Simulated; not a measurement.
# Infrared lines of KBr

KBr in the cubic space group Pm3̄m, a = 3.828 Å. The modes were computed with LDA from force constants that density-functional perturbation theory gave on 2 × 2 × 2 wavevectors (a plane-wave cutoff of 420 eV and 10 × 10 × 10 k-points), at the computed lattice constants. Each line is drawn with a width of 4 cm⁻¹, chosen for the plot; the lines are those of transverse modes, and the longitudinal ones of polar modes lie higher.

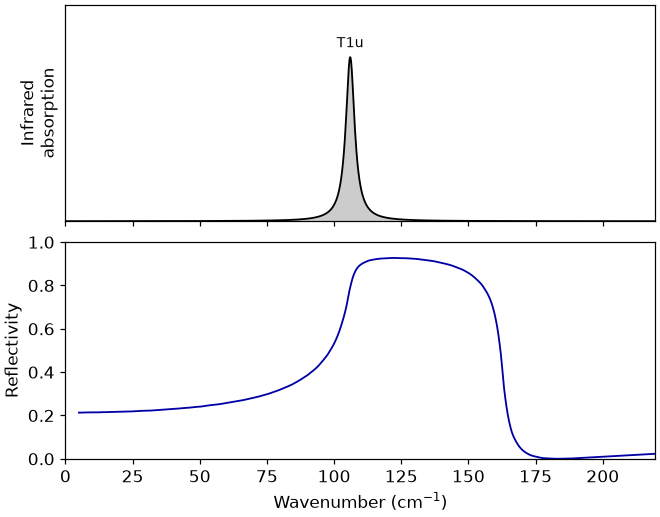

With two atoms in the primitive cell there are 3 optical modes. The two transverse ones lie at 106.0 cm⁻¹; the longitudinal one is lifted by its electric field. More than 80 % of the light is reflected from about 105 to 155 cm⁻¹: the reststrahlen band. The reflectivity treats each mode as an oscillator whose damping is assumed to be 2 % of its frequency.

KBr normally takes another structure (Fm3̄m).

Run time: 36 s on 4 threads of Arm Neoverse V1, shared host (DFPT phonons, LDA, KBr, 2 atoms, k-mesh 10×10×10, cutoff 420 eV, q-mesh 2×2×2).
